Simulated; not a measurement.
**Cost against accuracy in the optics of Te2Mo (model structure)**

How far do the settings move the optical read-outs of Te2Mo (model structure)? The structure is a model built here, which may or may not match a known phase.

Main program and level: unnamed code; DFT, PBE, plane-wave PAW, default files, scalar-relativistic, independent-particle optical response without local fields.

### Step 1. Set-up

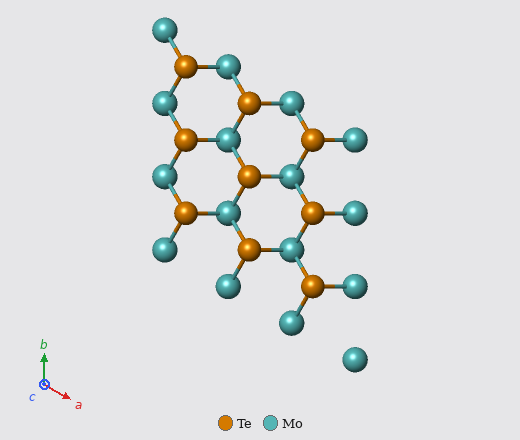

The starting structure, seen from above (tellurium orange, molybdenum teal). 3×3×1 cells are drawn. Bonds to atoms that aren't drawn are left out. Some periodic images of atoms are drawn too.

The cell holds 3 atoms: 2 Te and 1 Mo. Its edges and angles: a = 3.594 Å, b = 3.594 Å, c = 30.959 Å, α = 90.0°, β = 90.0°, γ = 120.0°. All Se replaced by Te in a single layer of MoSe2. Vacuum lies along c. The height across the vacuum is the one that the program set for its solve, not the one typed.

### Step 2. Relaxation

Spectra hang on bond lengths, so the cell is first brought to its minimum.

This step: DFT, PBE, plane-wave PAW, default files, scalar-relativistic, relaxation.

File input.yaml:

```yaml
crystal:
  lattice:
    - [3.59416559, 0.0, 0.0]
    - [-1.79708279, 3.1126387, 0.0]
    - [0.0, 0.0, 19.30763106]
  atoms:
    - { symbol: Te, position: [0.33333333, 0.66666667, 0.59269986] }
    - { symbol: Te, position: [0.33333333, 0.66666667, 0.40730014] }
    - { symbol: Mo, position: [0.0, 0.0, 0.50004769] }
  periodic: [true, true, false]
kpoints:
  mp_grid: { grid: [7, 7, 1] }
scf:
  occupations: { method: fermi_dirac, width: 0.05 }
hamiltonian:
  xc: pbe
  pseudopotentials: { kind: paw }
output:
  forces: true
  stress: true
relax:
  f_tol: 0.02
  max_steps: 50
  cell: {}
```

Started as:

```console
> dft run input.yaml --threads 4 --pin off --max-ram 8192MiB --backend cpu --events-out ev --progress --plain --runs-dir out
```

Numbers of over 12 decimals in the logs are rounded to 6 here.

What it wrote:

```text
[...]
F+E_penalty+E_count = -18916.72902803 eV   max|allowed force component| = 1.252e-3 eV/Å   (the final SCF, on the basis selected at the relaxed cell)
  cell:  # Å, volume = 338.8169 Å³
    - [3.554855, -2.855178281669757e-9, 0]
    - [-1.777428, 3.078595, 0]
    - [0, 0, 30.959259]
  atoms:
    - { symbol: Te, position: [0.333333, 0.666667, 0.370231] }
    - { symbol: Te, position: [0.333333, 0.666667, 0.253436] }
    - { symbol: Mo, position: [3.7025834042549356e-17, 4.52245736084286e-17, 0.311832] }
[key lines of the parts left out:]
SCF converged after 7 iterations
Free energy (F): -18916.729028 eV
Fermi energy:    -4.319060 eV
P = ½ c Tr σ = 0.0074 N/m
```

Elapsed: 8.2 s, on 4 threads of Arm Neoverse V2, shared host; peak memory 0.61 GiB.

With the open boundary the program solves in a cell lengthened to 31.0 Å along the normal; volumes below are of that cell.

The steps of the relaxation:

```csv
step,energy less that of the first step (eV),largest force component (eV/Å),volume (Å³)
1,0.0000,0.0600,346.35
2,-0.0040,0.2477,336.80
3,-0.0087,0.0146,338.65
4,-0.0087,0.0013,338.82
5*,-0.0084,0.0013,338.82
```

Relaxation steps marked * repeat the geometry before them on a plane-wave basis chosen anew for their cell, so energy and pressure can jump there.

Forces are held to the 6 operations that the run works with; a distortion that breaks them can't arise in this run.

```csv
cell as run,before,after,change
a (Å),3.594,3.555,-1.1 %
b (Å),3.594,3.555,-1.1 %
```

The atoms that moved most (Å, along periodic axes as changes of fractional coordinates times the final cell, across vacuum about the mean position):

```csv
atom,dx,dy,dz,length
Te1,0.000,0.000,0.018,0.018
Te2,0.000,0.000,-0.018,0.018
```

The relaxed structure:

```xyz
3
Lattice="3.5549 0.0000 0.0000 -1.7774 3.0786 0.0000 0.0000 0.0000 30.9593" Properties=species:S:1:pos:R:3
Te    0.0000    2.0524   11.4621
Te    0.0000    2.0524    7.8462
Mo    0.0000    0.0000    9.6541
```

The relaxation ends with a largest force component of 0.0013 eV/Å.

### Step 3. Spectrum

With the density converged, the vertical transitions are summed over the zone.

This step: DFT, PBE, plane-wave PAW, default files, scalar-relativistic, independent-particle optical response without local fields.

File input.yaml:

```yaml
crystal:
  lattice:
    - [3.5548554621, -2.9e-09, 0.0]
    - [-1.7774277286, 3.0785951384, 0.0]
    - [0.0, 0.0, 18.62]
  atoms:
    - { symbol: Te, position: [0.3333333333, 0.6666666667, 0.5970966826] }
    - { symbol: Te, position: [0.3333333333, 0.6666666667, 0.4029033174] }
    - { symbol: Mo, position: [0.0, 0.0, 0.4999967597] }
kpoints:
  mp_grid: { grid: [7, 7, 1] }
scf:
  occupations: { method: fixed }
hamiltonian:
  xc: pbe
  pseudopotentials: { kind: paw }
output:
  optics:
    e_range: [0, 15]
    de: 0.05
    sigma: 0.2
    nscf_kmesh: { grid: [18, 18, 1] }
    bands: { spectra_wanted_up_to: 15 }
```

What it wrote:

```text
[...]
Crystal: 3 atoms, lattice volume = 203.777 Å³
Basis set: ecut = 420 eV, 3957 PW (Γ)
Bands: 28, of which v1, the nominal top of the filled ones, is band 23 counted from 1 (22 counted from 0)
[...]
k-points: 8 of 49 (time reversal used)
[...]
SCF 1 converged in 10 iterations: F = -18916.729089 eV  dr2 = 3.27e-12
[...]
SCF converged after 10 iterations
Free energy (F): -18916.729089 eV
[...]
Fermi energy:    1.307612 eV
[...]
(head of the table of spectra)
# eps_inf(xx yy zz) = 8.426919 8.426919 4.471037
# eps_inf_bands = all
# eps_inf_summed_bands(xx yy zz) = 8.383560 8.383560 4.430395
# eps_inf_completed(xx yy zz) = 8.426919 8.426919 4.471037
# k_sum = mesh_cells
# eps2_relative_error = 0.0005
# eps_inf_relative_error = 0.0037
# f_sum_n_eff(xx yy zz) = 26.796577 26.796577 27.064663 of n_electrons = 46.000000
# f_sum_n_eff_momentum_only(xx yy zz) = 18.721488 18.721488 18.866971
# n_bands = 71
# n_bands_set_by = photon_energy
# valid_up_to_ev = 20.885718
# evaluated_top_ev = 84.800000
# all_electron_strengths = true
# band_completion = completed
# lanczos_steps = 9
# wanted_up_to_ev = 15.000000
# change_inside_cells = 0.0016 (estimated)
```

Elapsed: 41 s, on 4 threads; peak memory 1.2 GiB; 2.7 min of CPU time.

Numbers from this step:

| Property | Result |
| --- | --- |
| static polarisability along x | 11.00 Å |
| onset (0.5 % absorbance, or the direct gap if higher) | 1.079 eV |
| strongest absorbance peak | 4.867 eV |
| peak absorbance | 21.79 % |
| least direct gap on the mesh | 1.079 eV |
| bands summed | 71 |
| spectra valid up to | 20.89 eV |
| program's estimate of the k-sum error in Im epsilon | 0.05 % |
| electrons in the f-sum | 26.80 |

The absorbance of the free sheet, E ∥ x or y has structure finer than the step of the table below, so its rows give means over 1 eV, whole bins alone (the curve runs from 0 to 15 eV). Peaks (eV: height): 1.8: 14.4, 3.0: 21.6, 4.8: 21.8, 8.4: 20.1.

Table of absorbance of the free sheet, E ∥ x or y by photon energy; means over each step:

```csv
photon energy (eV),"absorbance of the free sheet, E ∥ x or y (%)"
1,2.01
2,11.3
3,19.3
4,16.9
5,16.2
6,6.37
7,6.70
8,14.3
9,15.6
10,9.93
11,8.24
12,7.29
13,6.32
14,4.91
```

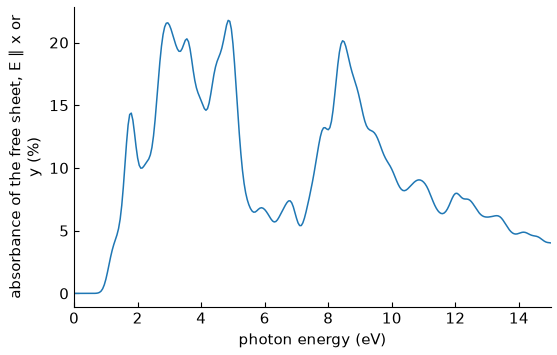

Absorbance of the free sheet, E ∥ x or y against photon energy.

### Step 4. Sum at the mesh points, 18×18×1

How good is the plain sum over mesh points?

input.yaml, as its differences from that of step 3:

```diff
@@ -22,2 +22,3 @@
     nscf_kmesh: { grid: [18, 18, 1] }
+    kdotp_interpolation: "off"
     bands: { spectra_wanted_up_to: 15 }
```

What it wrote:

```text
[...]
Crystal: 3 atoms, lattice volume = 203.777 Å³
Basis set: ecut = 420 eV, 3957 PW (Γ)
Bands: 28, of which v1, the nominal top of the filled ones, is band 23 counted from 1 (22 counted from 0)
[...]
k-points: 8 of 49 (time reversal used)
[...]
SCF 1 converged in 10 iterations: F = -18916.729089 eV  dr2 = 3.27e-12
[...]
SCF converged after 10 iterations
Free energy (F): -18916.729089 eV
[...]
Fermi energy:    1.307612 eV
[...]
(head of the table of spectra)
# eps_inf(xx yy zz) = 8.427086 8.427086 4.470872
# eps_inf_bands = all
# eps_inf_summed_bands(xx yy zz) = 8.383727 8.383727 4.430229
# eps_inf_completed(xx yy zz) = 8.427086 8.427086 4.470872
# k_sum = mesh_points (output.optics.kdotp_interpolation: off)
# eps_inf_relative_error = 0.0015
# f_sum_n_eff(xx yy zz) = 26.795608 26.795608 27.048877 of n_electrons = 46.000000
# f_sum_n_eff_momentum_only(xx yy zz) = 18.721174 18.721174 18.864080
# n_bands = 71
# n_bands_set_by = photon_energy
# valid_up_to_ev = 20.913196
# evaluated_top_ev = 84.750000
# all_electron_strengths = true
# band_completion = completed
# lanczos_steps = 9
# wanted_up_to_ev = 15.000000
```

Elapsed: 23 s, on 4 threads; peak memory 0.86 GiB; 89 s of CPU time.

Numbers from this step:

- spectra valid up to: 20.91 eV

The sum runs over mesh points 0.11 Å⁻¹ apart with no interpolation, so peaks are partly noise of the mesh and static values carry its error.

The absorbance of the free sheet has structure finer than the step of the table below, so its rows give means over 0.5 eV, whole bins alone (the curve runs from 0 to 15 eV). Peaks (eV: height): base run 1.80: 14.4, 2.95: 21.6, 4.85: 21.8, 8.45: 20.1; sum at the mesh points, 18×18×1 1.80: 14.4, 3.00: 21.5, 4.90: 21.9, 8.55: 20.4, 11.05: 10.3, 12.35: 8.29.

The runs together. Table of absorbance of the free sheet by photon energy; means over each step:

```csv
photon energy (eV),base run (%),"sum at the mesh points, 18×18×1 (%)"
0.5,0.00306,0.00350
1.0,1.47,1.48
1.5,8.02,8.02
2.0,11.6,11.6
2.5,13.6,13.7
3.0,20.8,20.9
3.5,19.5,19.4
4.0,15.6,15.6
4.5,18.2,18.1
5.0,18.4,18.5
5.5,7.63,7.56
6.0,6.49,6.36
6.5,6.39,6.60
7.0,6.27,6.07
7.5,9.02,9.17
8.0,13.8,13.8
8.5,19.0,19.2
9.0,15.3,15.1
9.5,12.4,12.3
10.0,9.80,10.1
10.5,8.46,7.81
11.0,8.67,9.50
11.5,6.71,6.13
12.0,7.61,7.52
12.5,7.18,7.41
13.0,6.15,6.12
13.5,5.73,5.66
14.0,4.81,4.86
14.5,4.56,4.55
```

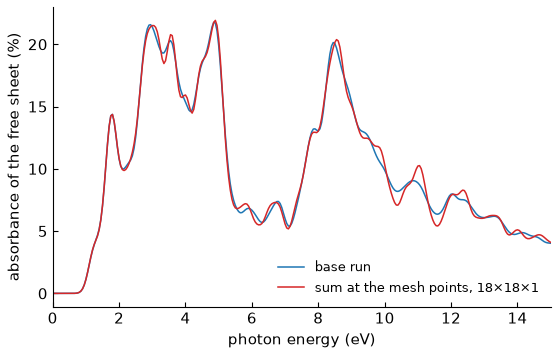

Absorbance of the free sheet, plotted against photon energy.

The static polarisability stays at 11.0 Å and the least direct gap stays at 1.08 eV, in 56 % of the base run's time.

### Step 5. Norm-conserving files

Norm-conserving potentials need a higher cutoff and treat the core region otherwise than PAW, so they check the potentials.

This step: DFT, PBE, plane waves, norm-conserving files, scalar-relativistic, independent-particle optical response without local fields.

input.yaml, as its differences from that of step 4:

```diff
@@ -15,3 +15,3 @@
   xc: pbe
-  pseudopotentials: { kind: paw }
+  pseudopotentials: { kind: nc }
 output:
@@ -22,3 +22,2 @@
     nscf_kmesh: { grid: [18, 18, 1] }
-    kdotp_interpolation: "off"
     bands: { spectra_wanted_up_to: 15 }
```

What it wrote:

```text
[...]
Crystal: 3 atoms, lattice volume = 203.777 Å³
Basis set: ecut = 1120 eV, 17393 PW (Γ)
Bands: 28, of which v1, the nominal top of the filled ones, is band 23 counted from 1 (22 counted from 0)
[...]
k-points: 8 of 49 (time reversal used)
[...]
SCF 1 converged in 8 iterations: F = -7839.628575 eV  dr2 = 8.26e-8
[...]
SCF converged after 8 iterations
Free energy (F): -7839.628575 eV
[...]
Fermi energy:    1.356791 eV
[...]
(head of the table of spectra)
# eps_inf(xx yy zz) = 8.433120 8.433120 4.476530
# eps_inf_bands = all
# eps_inf_summed_bands(xx yy zz) = 8.389765 8.389765 4.435461
# eps_inf_completed(xx yy zz) = 8.433120 8.433120 4.476530
# k_sum = mesh_cells
# eps2_relative_error = 0.0005
# eps_inf_relative_error = 0.0038
# f_sum_n_eff(xx yy zz) = 27.595197 27.595197 27.690026 of n_electrons = 46.000000
# f_sum_n_eff_momentum_only(xx yy zz) = 31.177139 31.177139 31.218796
# n_bands = 74
# n_bands_set_by = photon_energy
# valid_up_to_ev = 21.278877
# evaluated_top_ev = 85.600000
# band_completion = completed
# lanczos_steps = 14
# wanted_up_to_ev = 15.000000
# change_inside_cells = 0.0016 (estimated)
```

Elapsed: 2.8 min, on 4 threads; peak memory 2.7 GiB.

Numbers from this step:

| Property | Result |
| --- | --- |
| static polarisability along x | 11.01 Å |
| peak absorbance | 21.80 % |
| bands summed | 74 |
| spectra valid up to | 21.28 eV |
| electrons in the f-sum | 27.60 |

The absorbance of the free sheet has structure finer than the step of the table below, so its rows give means over 0.5 eV, whole bins alone (the curve runs from 0 to 15 eV). Peaks (eV: height): base run 1.80: 14.4, 2.95: 21.6, 4.85: 21.8, 8.45: 20.1; norm-conserving files 1.80: 14.4, 2.95: 21.6, 4.85: 21.8, 8.45: 20.1.

The runs together. Table of absorbance of the free sheet by photon energy; means over each step:

```csv
photon energy (eV),base run (%),norm-conserving files (%)
0.5,0.00306,0.00307
1.0,1.47,1.48
1.5,8.02,8.02
2.0,11.6,11.6
2.5,13.6,13.6
3.0,20.8,20.8
3.5,19.5,19.6
4.0,15.6,15.6
4.5,18.2,18.2
5.0,18.4,18.4
5.5,7.63,7.66
6.0,6.49,6.50
6.5,6.39,6.42
7.0,6.27,6.25
7.5,9.02,9.07
8.0,13.8,13.8
8.5,19.0,19.0
9.0,15.3,15.4
9.5,12.4,12.4
10.0,9.80,9.77
10.5,8.46,8.49
11.0,8.67,8.67
11.5,6.71,6.72
12.0,7.61,7.61
12.5,7.18,7.19
13.0,6.15,6.15
13.5,5.73,5.74
14.0,4.81,4.81
14.5,4.56,4.56
```

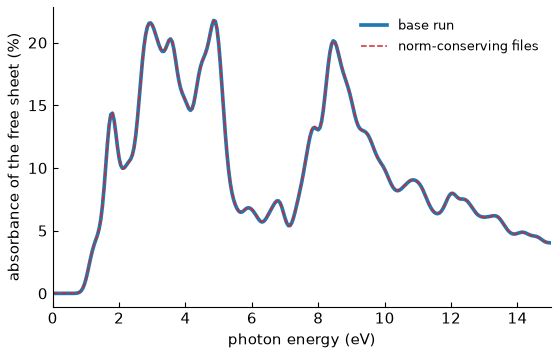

Absorbance of the free sheet against photon energy.

The static polarisability stays at 11.0 Å, the least direct gap stays at 1.08 eV, the onset stays at 1.08 eV and the strongest peak stays at 4.87 eV, at 4.1 times the base run's time.

### Step 6. Runs side by side

Times are for 4 threads of Arm Neoverse V2, shared host. The runs compared:

```csv
no.,run,static polarisability along x (Å),least direct gap on the mesh (eV),time,memory (GiB)
1,spectrum,11.00,1.079,41 s,1.2
2,"sum at the mesh points, 18×18×1 (k not converged)",11.00,1.079,23 s,0.86
3,norm-conserving files,11.01,1.079,2.8 min,2.7
```

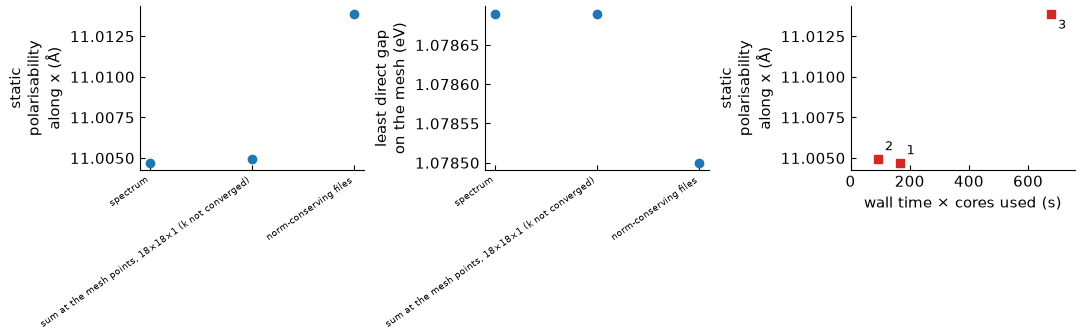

The series as plots; the last panel sets the first result against cost, with the runs numbered as in the table.

### Step 7. What came out

```
static polarisability along x                         : 11.0 Å
onset (0.5 % absorbance, or the direct gap if higher) : 1.08 eV
strongest absorbance peak                             : 4.87 eV
peak absorbance                                       : 21.8 %
```

The static polarisability changes by under 1 % in “norm-conserving files” and “sum at the mesh points, 18×18×1”. Lines 0.2 eV wide carry a tail of absorption under the direct gap, past the threshold already at 0.92 eV. Excitons and phonon-assisted transitions are missing, and so are local fields; PBE gaps are as a rule too small, which pulls the onset down and the polarisability up. In the base run ε includes the program's bounded estimate of what the bands above those summed add. Spin-orbit coupling is left out although heavy atoms are present. In the base run the cell is 18.6 Å high, and the in-plane polarisability is (ε − 1) times that height over 4π; a run in another cell uses its own height.

[Logs are printed without paths, hosts, clocks, repeated set-up lines and the standing remarks that a program may print on its own settings, such as how far it seeks lower states.]

[Hosts, paths, dates, database ids (printed as entryN), source tags and the programs' standing remarks are cut or masked in the printed files.]
